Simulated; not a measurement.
# One crystal, many levels of theory: Te3As2 (Kalgoorlieite)

Wanted: a ladder of band gaps for Te3As2 (Kalgoorlieite), from density functionals to G0W0.

Method: density functionals, hybrids and G0W0, plane waves, PAW.

**What was measured.**

- Gap 0.46 eV: band gap, earlier experiment; bulk crystal (quoted in “Nonlinear optical properties of arsenic telluride and its use in ultrafast fiber lasers”, 2020, pmc:7498598).

In doubt: masses and optical values from hybrid runs of this build are listed as unsure (step 6), which bears on the screening that GW takes from such a start.

## Step 1: The starting structure

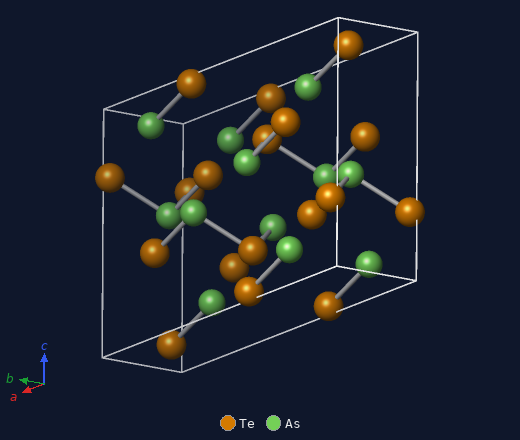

The cell as given, from a free direction (tellurium orange, arsenic green). This picture shows the conventional cell, with its axes. Some periodic images of atoms are drawn too.

The cell and positions come from the Crystallography Open Database and are kept as given unless a step says otherwise. Spin-orbit coupling is left out unless a step names it. The default PAW set here is soft_2. Its files were made with PBE.

## Step 2: LDA on the 6×6×2 mesh

Levels along a band path and on the mesh show where this functional puts the band edges.

This step: DFT, LDA, plane waves, PAW.

The input, input.yaml:

```yaml
crystal:
  lattice:
    - [7.17865, -2.00995, 0.0]
    - [7.17865, 2.00995, 0.0]
    - [-0.8811692412, 0.0, 9.859702925]
  atoms:
    - { symbol: Te, position: [0.0289, 0.0289, 0.2868] }
    - { symbol: Te, position: [0.9711, 0.9711, 0.7132] }
    - { symbol: Te, position: [0.7777, 0.7777, 0.339] }
    - { symbol: Te, position: [0.2223, 0.2223, 0.661] }
    - { symbol: Te, position: [0.3744, 0.3744, 0.0355] }
    - { symbol: Te, position: [0.6256, 0.6256, 0.9645] }
    - { symbol: As, position: [0.2026, 0.2026, 0.1408] }
    - { symbol: As, position: [0.7974, 0.7974, 0.8592] }
    - { symbol: As, position: [0.6133, 0.6133, 0.4406] }
    - { symbol: As, position: [0.3867, 0.3867, 0.5594] }
kpoints:
  mp_grid: { grid: [6, 6, 2] }
  band_path:
    path:
      - [[0.0, 0.0, 0.0], [-0.26975513, 0.26975513, 0.0]]
      - [[-0.73024487, -0.26975513, 0.0], [-0.5, -0.5, 0.0], [0.0, 0.0, 0.0], [-0.5, -0.5, 0.5], [-0.73279539, -0.26720461, 0.5]]
      - [[-0.26720461, 0.26720461, 0.5], [0.0, 0.0, 0.5], [0.0, 0.0, 0.0]]
      - [[-0.5, 0.0, 0.5], [0.0, 0.0, 0.0], [-0.5, 0.0, 0.0]]
    npoints: 10
hamiltonian:
  xc: lda
scf:
  occupations: { method: fermi_dirac, width: 0.02 }
  n_extra_bands: 7
output:
  eigenvalues: true
  write_density: true
  write_potential: true
  elf: true
  volumetric_format: npy
```

On the command line:

```console
$ dft run input.yaml --threads 3 --pin off --max-ram 92160MiB --backend cuda --events-out ev --progress --plain --runs-dir out --devices 1 --max-vram 13GiB
```

Numbers of over 12 decimals in the logs are rounded to 6 here.

Log:

```text
scf.n_extra_bands = 7 over 78 filled bands (N_el = 156.0): the run solves 85 bands
GPUs: using 1 of 1 available (devices: 1).
Engine: dft, x86_64-unknown-linux-gnu
Pseudopotentials: kind: paw
Pseudopotential: Te, paw, valence charge 16, recommended cutoff 420 eV (normal), Te.paw
Pseudopotential: As, paw, valence charge 15, recommended cutoff 420 eV (normal), As.paw
Functional definition: SPW92
  exchange = slater_x
  correlation = pw_c
device memory: the entry about to start is reckoned to put 6.5 GiB on a device that reports 34.7 GiB free (of which the cap on the GPU budget leaves the run 13.0 GiB)
GPU FFT provider: cuFFT
GPU libraries: cuBLAS 13.8.2, cuFFT 12.4.0, cuSOLVER 12.3.4
Crystal: 10 atoms, lattice volume = 284.526 Å³
Basis set: ecut = 420 eV, 5571 PW (Γ)
Bands: 85, of which v1, the nominal top of the filled ones, is band 78 counted from 1 (77 counted from 0)
Symmetry: 4 space group operations
Space group: C2/m (ITA 12), of the structure as read, at distance tolerance 6.6e-5 Å
k-points: 26 of 72
Non-local potential: Te, projectors of the file, l = 0: 2, l = 1: 2, l = 2: 2, l = 3: 2
Non-local potential: As, projectors of the file, l = 0: 2, l = 1: 2, l = 2: 3, l = 3: 1
PAW form: soft (Blöchl's): semilocal exchange-correlation on the pseudo side does not see the compensation charge
PAW frozen core: Te, regenerated for the run's functional, and the local potential with it (the file was generated under x = pbe(κ = 0.804, μ = 0.219515), c = pbe(β = 0.066725))
PAW frozen core: As, regenerated for the run's functional, and the local potential with it (the file was generated under x = pbe(κ = 0.804, μ = 0.219515), c = pbe(β = 0.066725))
PAW one-centre angular grid: Te, 590 points (default); XC on 64 Gauss nodes
PAW one-centre angular grid: As, 590 points (default); XC on 64 Gauss nodes
Initial density: superposition of atomic densities (neutral atoms: chi_scale 0, normalization atom), corrected by the library's trained network
Initial wavefunctions: pseudopotential atomic-orbital guess
GPU buffer pool allocated for 180000 grid points (all kernels)
GPU transforms: local potential and band sums: pruned to the plane-wave sphere, on 50×50×72
Functional: x = slater, c = lda
SCF iter   1: F=—  HF=-60057.862891 eV  |F-HF|=—  |Δ(HF+E_count)|=         —  Δρ=4.55e-3  dr2=4.47e-2  ethr=1.77e-3  ⟨swp⟩=6.3  Hψ=8602  notcnv=0
preconditioner: auto → Resta (q_TF=auto, 2.468 Å⁻¹)  ε∞=6.0  [insulator: Δε(μ)=0.432 eV  Ē_g=7.378 eV  σ=0.020 eV  W_gap=1.00  n_scr=66 (ndim 8)  ℏωp=16.5 eV  f_vac=0.017  D(μ)=0.00/eV (n_scr^D=0)  ε∞_Penn≈6.0]
SCF iter   2: F=—  HF=-60057.846558 eV  |F-HF|=—  |Δ(HF+E_count)|=   1.63e-2  Δρ=2.46e-3  dr2=1.03e-2  ethr=2.86e-5  ⟨swp⟩=2.2  Hψ=3454  notcnv=0  defer=49
SCF iter   3: F=—  HF=-60057.844002 eV  |F-HF|=—  |Δ(HF+E_count)|=   2.56e-3  Δρ=4.86e-4  dr2=1.25e-3  ethr=6.59e-6  ⟨swp⟩=3.0  Hψ=4323  notcnv=0  defer=49
SCF iter   4: F=—  HF=-60057.843989 eV  |F-HF|=—  |Δ(HF+E_count)|=   1.33e-5  Δρ=1.72e-4  dr2=1.60e-4  ethr=8.01e-7  ⟨swp⟩=2.0  Hψ=3408  notcnv=0  defer=49
SCF iter   5: F=—  HF=-60057.843213 eV  |F-HF|=—  |Δ(HF+E_count)|=   7.76e-4  Δρ=5.13e-5  dr2=1.39e-5  ethr=1.02e-7  ⟨swp⟩=2.2  Hψ=3409  notcnv=0  defer=49
SCF iter   6: F=—  HF=-60057.844111 eV  |F-HF|=—  |Δ(HF+E_count)|=   8.99e-4  Δρ=2.12e-5  dr2=2.67e-6  ethr=8.94e-9  ⟨swp⟩=2.2  Hψ=2990  notcnv=0  defer=49
SCF iter   7: F=—  HF=-60057.844111 eV  |F-HF|=—  |Δ(HF+E_count)|=   1.79e-8  Δρ=6.77e-6  dr2=3.52e-7  ethr=1.71e-9  ⟨swp⟩=2.4  Hψ=3227  notcnv=0  defer=49
SCF iter   8: F=-60057.844111 eV  HF=-60057.844111 eV  |F-HF|=5.17e-8  |Δ(HF+E_count)|=   8.70e-9  Δρ=2.78e-6  dr2=4.62e-8  ethr=6.41e-11  ⟨swp⟩=8.0  Hψ=7908  notcnv=0
SCF 1 converged in 8 iterations: F = -60057.844111 eV  dr2 = 4.62e-8
[...]
device memory: the entry about to start is reckoned to put 4.9 GiB on a device that reports 32.7 GiB free (of which the cap on the GPU budget leaves the run 13.0 GiB)
NSCF: frozen V_eff on 94 k-points
SCF converged after 8 iterations
Free energy (F): -60057.844111 eV
Harris-Foulkes:  -60057.844111 eV  (|F-HF|=5.17e-8)
Internal energy: -60057.844110 eV  (E = F + TS)
E sigma→0 (E₀):  -60057.844111 eV
Entropy (-TS):   -0.000001 eV (-0.000 meV/atom)
Fermi energy:    9.157778 eV
--- Per-component energies (eV) ---
  E_band       = -2562.381975
  E_kinetic    = 1499.242443
  E_local      = -15038.096836  (includes V_loc(G=0)·N_el)
  E_nonlocal   = -4491.454317
  E_hartree    = 8897.080658
  E_xc         = -1058.786884
  E_vxc        = -946.711772  (∫ρ·V_xc dr)
  E_paw        = -34069.626855  (= ΣΔE_a)
  E_vpaw       = -1379.543226  (= ΣTr[D̂ρ^β])
  E_aug_tail   = -0.001168  (compensation charges beyond the density's cutoff)
  E_ewald      = -15808.574038
  E_core_change = 12.372887  (= ΣΔE_core)
  E_smearing   = -0.000001  (= −TS)
  E_closure    = -0.000000  (closes the sum)
  Σ components = -60057.844111   (vs F -60057.844111, Δ=0.00e0)
--- Band table (eV; the first three rows and the last of 26) ---
  k-point 0: bands = [... 74 lower, 8.3222, 8.3575, 8.5278, 8.5340, 10.0150, 10.2712, 10.5641, 10.7729, ... 3 higher]
  k-point 1: bands = [... 74 lower, 8.4339, 8.6169, 8.7376, 8.7799, 9.6993, 9.7789, 10.1378, 10.2914, ... 3 higher]
  k-point 2: bands = [... 74 lower, 8.2154, 8.4199, 8.5979, 8.8843, 10.1379, 10.2459, 10.4262, 10.6484, ... 3 higher]
  k-point 25: bands = [... 74 lower, 8.3660, 8.6282, 8.7208, 8.8196, 9.3462, 9.4314, 9.8837, 10.4467, ... 3 higher]
```

It took 21 s on 1 × NVIDIA H100 80GB HBM3 (shared by 6 runs) with 3 threads of AMD EPYC 7R13 (Zen 3), shared host; peak memory 1.2 GiB; 40 s of CPU time.

The column dr2 measures how far the density is from self-consistency, as an energy; F and HF (Harris–Foulkes) agree once it is small.

This step gave:

```
filled bands         : 78
gap                  : 0.3758 eV
valence top at       : k = (-0.592, -0.408, 0.000)
conduction bottom at : M_2
least direct gap     : 0.4246 eV
```

Over mesh and path the gap is 0.376 eV, from k = (-0.592, -0.408, 0.000) to k = (-0.500, -0.500, 0.500). The least direct gap found is 0.425 eV, at k = (0.000, 0.000, 0.300).

## Step 3: LDA+SOC on the 6×6×2 mesh

This run has two-component orbitals with spin-orbit coupling.

This step: DFT, LDA with spin-orbit coupling, plane waves, PAW.

input.yaml, the sections that differ from step 2:

```yaml
kpoints:
  mp_grid: { grid: [6, 6, 2] }
  band_path:
    path:
      - [0.0, 0.0, 0.0]
      - [-0.26975513, 0.26975513, 0.0]
      - [-0.73024487, -0.26975513, 0.0]
      - [-0.5, -0.5, 0.0]
      - [-0.5, -0.5, 0.5]
      - [-0.73279539, -0.26720461, 0.5]
      - [-0.26720461, 0.26720461, 0.5]
      - [0.0, 0.0, 0.5]
      - [-0.592097948, -0.407902052, 0.0]
      - [0.0, 0.0, 0.3]
    npoints: 1
scf:
  occupations: { method: fermi_dirac, width: 0.02 }
  n_extra_bands: 14
magnetization:
  noncollinear: true
  spin_orbit: true
# crystal, hamiltonian, output: as in step 2
```

Log:

```text
[...]
GPUs: using 1 of 1 available (devices: 1).
[...]
non-collinear run that drives no moment, with spin-orbit: no starting moment large enough to seed its density (crystal.atoms[].spin), no starting occupations that ask for one, no magnetisation constraint and no magnetic field, so the semilocal B_xc is pinned to zero
[...]
GPU FFT provider: cuFFT
GPU libraries: cuBLAS 13.8.2, cuFFT 12.4.0, cuSOLVER 12.3.4
Crystal: 10 atoms, lattice volume = 284.526 Å³
Basis set: ecut = 420 eV, 5571 PW (Γ)
Bands: 170, of which v1, the nominal top of the filled ones, is band 156 counted from 1 (155 counted from 0)
Symmetry: 4 space group operations + 4 with time reversal
[...]
k-points: 26 of 72
Projection manifold: j_resolved (fully-relativistic pseudo-atomic orbitals)
[...]
GPU buffer pool allocated for 180000 grid points (all kernels)
[...]
site 5: m = (+0.0000, +0.0000, +0.0000) μB, |m| = 0.0000 μB  (R = 1.14 Å)
  site 6: m = (+0.0000, +0.0000, +0.0000) μB, |m| = 0.0000 μB  (R = 1.14 Å)
  site 7: m = (+0.0000, +0.0000, +0.0000) μB, |m| = 0.0000 μB  (R = 1.14 Å)
  site 8: m = (+0.0000, +0.0000, +0.0000) μB, |m| = 0.0000 μB  (R = 1.09 Å)
  site 9: m = (+0.0000, +0.0000, +0.0000) μB, |m| = 0.0000 μB  (R = 1.09 Å)
Free energy (F): -60073.965824 eV
[...]
Internal energy: -60073.965774 eV  (E = F + TS)
E sigma→0 (E₀):  -60073.965799 eV
Entropy (-TS):   -0.000050 eV (-0.005 meV/atom)
Fermi energy:    9.183861 eV
[...]
--- Band table (eV; the first three rows and the last of 26) ---
  k-point 0: bands = [... 152 lower, 8.6375, 8.6375, 8.6833, 8.6833, 9.9667, 9.9667, 10.2037, 10.2037, ... 10 higher]
  k-point 1: bands = [... 152 lower, 8.6974, 8.6974, 8.9150, 8.9150, 9.5460, 9.5460, 9.7797, 9.7797, ... 10 higher]
  k-point 2: bands = [... 152 lower, 8.6144, 8.6144, 8.8805, 8.8805, 10.0101, 10.0101, 10.2463, 10.2463, ... 10 higher]
  k-point 25: bands = [... 152 lower, 8.7744, 8.7744, 9.0275, 9.0275, 9.2899, 9.2899, 9.4212, 9.4212, ... 10 higher]
[key lines of the parts left out:]
SCF converged after 9 iterations
Magnetization: |M| = 0.0000 μB,  M = (+0.0000, +0.0000, +0.0000) μB
```

Run time: 18 s. Hardware: 1 × NVIDIA H100 80GB HBM3 (shared by 6 runs) with 3 threads; peak memory 2.1 GiB; 32 s of CPU time.

Numbers from this step:

```
gap                  : 0.1849 eV
valence top at       : k = (0.000, 0.000, 0.300)
conduction bottom at : M_2
least direct gap     : 0.2623 eV
```

Over mesh and listed points the gap is 0.185 eV, from k = (0.000, 0.000, 0.300) to k = (-0.500, -0.500, 0.500). The least direct gap found is 0.262 eV, at k = (-0.500, -0.500, 0.500). LDA+SOC against LDA: 0.185 − 0.376 = −0.191 eV. Mesh, set of files and cutoff are the same, but the valence top lies at another k point, so this need not be the shift of one pair of states. The spin-orbit run sees mesh and listed points alone, so its gap is an upper bound: the coupling can move an edge off these points, and the change over the zone, its sign included where it is small, is not known.

## Step 4: HSE06 on the 4×4×2 mesh

HSE06 mixes in a quarter of exact exchange at short range.

This step: DFT, HSE06, plane waves, PAW.

input.yaml, as its differences from that of step 3:

```diff
@@ -17,3 +17,3 @@
 kpoints:
-  mp_grid: { grid: [6, 6, 2] }
+  mp_grid: { grid: [4, 4, 2] }
   band_path:
@@ -32,14 +32,7 @@
 hamiltonian:
-  xc: lda
+  xc: hse06
 scf:
-  occupations: { method: fermi_dirac, width: 0.02 }
-  n_extra_bands: 14
-magnetization:
-  noncollinear: true
-  spin_orbit: true
+  occupations: { method: fixed }
+  n_extra_bands: 7
 output:
   eigenvalues: true
-  write_density: true
-  write_potential: true
-  elf: true
-  volumetric_format: npy
```

Log:

```text
[...]
GPUs: using 1 of 1 available (devices: 1).
[...]
davidson cushion auto → on  (no smearing: the cushion is to keep the highest requested band from converging to the state above it; pin scf.eigensolver.cushion to override)
[...]
GPU FFT provider: cuFFT
GPU libraries: cuBLAS 13.8.2, cuFFT 12.4.0, cuSOLVER 12.3.4
Crystal: 10 atoms, lattice volume = 284.526 Å³
Basis set: ecut = 420 eV, 5571 PW (Γ)
[...]
Fermi energy:    8.971740 eV
[...]
--- Band table (eV; the first three rows and the last of 14) ---
  k-point 0: bands = [... 74 lower, 8.2706, 8.3041, 8.5154, 8.5480, 10.5357, 10.7304, 11.0160, 11.2702, ... 3 higher]
  k-point 1: bands = [... 74 lower, 8.5508, 8.6584, 8.7094, 8.7116, 10.1279, 10.2400, 10.5297, 10.8359, ... 3 higher]
  k-point 2: bands = [... 74 lower, 8.1234, 8.2811, 8.5019, 8.7305, 10.5096, 10.7962, 10.8408, 11.0068, ... 3 higher]
  k-point 13: bands = [... 74 lower, 8.2610, 8.6488, 8.6716, 8.8975, 9.7745, 9.8985, 10.2616, 10.9449, ... 3 higher]
[key lines of the parts left out:]
Free energy (F): -61334.807663 eV
```

It took 96 s on 1 × NVIDIA H100 80GB HBM3 (shared by 6 runs) with 3 threads; peak memory 2 GiB.

Numbers from this step:

```yaml
gap: 0.7268 eV
valence_top_at: k = (0.000, 0.000, 0.300)
conduction_bottom_at: M_2
least_direct_gap: 0.8214 eV
exact_exchange_fraction: 0.25
```

Over mesh and listed points the gap is 0.727 eV, from k = (0.000, 0.000, 0.300) to k = (-0.500, -0.500, 0.500). The least direct gap found is 0.821 eV, at k = (0.000, 0.000, 0.300). On the 4×4×2 mesh alone the same run gives 0.803 eV, so that mesh misses an edge of HSE06: 0.803 − 0.727 = +0.076 eV. HSE06 against LDA: 0.727 − 0.376 = +0.351 eV. The runs also differ in mesh (6×6×2 and 4×4×2), and the valence top lies at another k point, so how much of this comes from the functional alone is not known.

## Step 5: G0W0@LDA, 4×4×2 mesh, 1070 empty bands, screening to 140 eV

G0W0 replaces the xc potential by a self-energy built once from the orbitals of the start. Levels are corrected in the window of bands that the input names, at points of the mesh.

This step: G0W0 on LDA, plane waves, PAW.

input.yaml, as its differences from that of step 4:

```diff
@@ -18,21 +18,11 @@
   mp_grid: { grid: [4, 4, 2] }
-  band_path:
-    path:
-      - [0.0, 0.0, 0.0]
-      - [-0.26975513, 0.26975513, 0.0]
-      - [-0.73024487, -0.26975513, 0.0]
-      - [-0.5, -0.5, 0.0]
-      - [-0.5, -0.5, 0.5]
-      - [-0.73279539, -0.26720461, 0.5]
-      - [-0.26720461, 0.26720461, 0.5]
-      - [0.0, 0.0, 0.5]
-      - [-0.592097948, -0.407902052, 0.0]
-      - [0.0, 0.0, 0.3]
-    npoints: 1
 hamiltonian:
-  xc: hse06
+  xc: lda
 scf:
   occupations: { method: fixed }
-  n_extra_bands: 7
-output:
-  eigenvalues: true
+gw:
+  n_empty_bands: 1070
+  ecut_chi: 140.0
+  qp_bands: [v3, c3]
+  qp_kpoints: band_edges
+  screening: { model: contour_deformation }
```

Log:

```text
GPUs: using 1 of 1 available (devices: 1).
[...]
GPU FFT provider: cuFFT
GPU libraries: cuBLAS 13.8.2, cuFFT 12.4.0, cuSOLVER 12.3.4
Crystal: 10 atoms, lattice volume = 284.526 Å³
Basis set: ecut = 420 eV, 5571 PW (Γ)
Bands: 94, of which v1, the nominal top of the filled ones, is band 78 counted from 1 (77 counted from 0)
Symmetry: 4 space group operations
[...]
k-points: 14 of 32
[...]
1    77      8.7356   -15.1693     0.6216   -14.3969  0.7364     8.5841     8.5847  root
[...]
13    78      8.8128   -14.7651     0.0984   -14.6093  0.7403     8.7553     8.7554  root
    13    79      9.3450   -10.7700    -3.2070   -14.1233  0.7446     9.4919     9.4914  root
    13    80      9.4316   -10.3776    -3.2887   -13.8175  0.7463     9.5834     9.5828  root
    13    81      9.8836   -10.6999    -3.1822   -13.9784  0.7375     9.9801     9.9799  root
[key lines of the parts left out:]
SCF converged after 8 iterations
Free energy (F): -60057.857553 eV
Fermi energy:    8.863055 eV
```

Wall time 5 min (1 × NVIDIA H100 80GB HBM3 (shared by 6 runs) with 3 threads); peak memory 5.5 GiB; 8.4 min of CPU time.

Numbers from this step:

```
bands summed                                    : 1148
RPA ε∞ on this mesh (eigenvalues)               : 28.47, 63.86, 75.35
plane waves in the screening matrix             : 1059
G0W0 gap over the corrected points              : 0.6687 eV
k of the valence top                            : 0.25, 0.25, -0.5
k of the conduction bottom                      : -0.5, -0.5, -0.5
starting gap on the mesh                        : 0.4820 eV
Z at the valence top                            : 0.7422
Z at the conduction bottom                      : 0.7446
least direct G0W0 gap over the corrected points : 0.7359 eV
```

Over 12 of 14 irreducible mesh points the G0W0 gap is 0.669 eV, from k = (0.250, 0.250, -0.500) to k = (-0.500, -0.500, -0.500). The LDA gap of this run on the mesh is 0.482 eV. The two states that bound the G0W0 gap lie that far apart at the start, so the correction of the gap is 0.669 − 0.482 = +0.187 eV.

## Step 6: G0W0@HSE06, 4×4×2 mesh, 1070 empty bands, screening to 140 eV

This step: G0W0 on HSE06, plane waves, PAW.

input.yaml, as its differences from that of step 5:

```diff
@@ -19,3 +19,3 @@
 hamiltonian:
-  xc: lda
+  xc: hse06
 scf:
```

Log:

```text
GPUs: using 1 of 1 available (devices: 1).
[...]
GPU FFT provider: cuFFT
GPU libraries: cuBLAS 13.8.2, cuFFT 12.4.0, cuSOLVER 12.3.4
Crystal: 10 atoms, lattice volume = 284.526 Å³
Basis set: ecut = 420 eV, 5571 PW (Γ)
Bands: 94, of which v1, the nominal top of the filled ones, is band 78 counted from 1 (77 counted from 0)
Symmetry: 4 space group operations
[...]
k-points: 14 of 32
[...]
1    76      8.6584   -15.6893     0.4378   -15.1138  0.7651     8.5205     8.5208  root
     1    77      8.7094   -15.0973     0.6021   -14.3540  0.7644     8.5679     8.5682  root
[...]
13    78      8.8975   -14.8242     0.2870   -14.4001  0.7671     8.7601     8.7604  root
    13    79      9.7745   -10.3826    -3.1914   -13.4285  0.7705     9.6293     9.6290  root
    13    80      9.8985    -9.9397    -3.3057   -13.0846  0.7722     9.7381     9.7377  root
    13    81     10.2616   -10.3766    -3.1095   -13.3382  0.7652    10.1140    10.1137  root
[key lines of the parts left out:]
Free energy (F): -61334.807663 eV
Fermi energy:    8.971743 eV
```

It took 7.3 min on 1 × NVIDIA H100 80GB HBM3 (shared by 6 runs) with 3 threads; peak memory 6 GiB.

This step gave:

```yaml
bands_summed: 1148
rpa_eps_infinity_on_this_mesh_eigenvalues: 17.53, 33.36, 35.02
plane_waves_in_the_screening_matrix: 1059
g0w0_gap_over_the_corrected_points: 0.7941 eV
k_of_the_valence_top: 0.25, 0.25, -0.5
k_of_the_conduction_bottom: -0.5, -0.5, -0.5
starting_gap_on_the_mesh: 0.8027 eV
z_at_the_valence_top: 0.7687
z_at_the_conduction_bottom: 0.7705
least_direct_g0w0_gap_over_the_corrected_points: 0.8686 eV
```

Over 11 of 14 irreducible mesh points the G0W0 gap is 0.794 eV, from k = (0.250, 0.250, -0.500) to k = (-0.500, -0.500, -0.500). The HSE06 gap of this run on the mesh is 0.803 eV. The two states that bound the G0W0 gap lie that far apart at the start, so the correction of the gap is 0.794 − 0.803 = −0.009 eV. G0W0@HSE06 against G0W0@LDA with 1148 bands: 0.794 − 0.669 = +0.125 eV, with the same mesh, files and cutoffs, and both edges at the same k points.

[end of part 1 of 2]

[Paths, hosts, dates, memory and timing lines, banners, echoed tables and standing remarks are left out of the program output.]

[Logs are printed without paths, hosts, clocks, repeated set-up lines and the standing remarks that a program may print on its own settings, such as how far it seeks lower states.]

[Runs of the session that timed out or met a known fault of the program may be left out.]

[Cells called generated may have been cut or substituted from an entry of the Crystallography Open Database or the Materials Project.]

[Hosts, paths, dates, database ids (printed as entryN), source tags and the programs' standing remarks are cut or masked in the printed files.]

[Where an RPA ε∞ is given, it is that of the G0W0 mesh and is not shown converged in it. Names of k-points follow the symmetry that the program found, which can be lower than the space group named. Band edges on a path are those of the sampled points; other points can move an edge, and change direct to indirect where valleys lie close.]

[Hybrid gaps are those of their k-mesh and are not shown converged in it.]
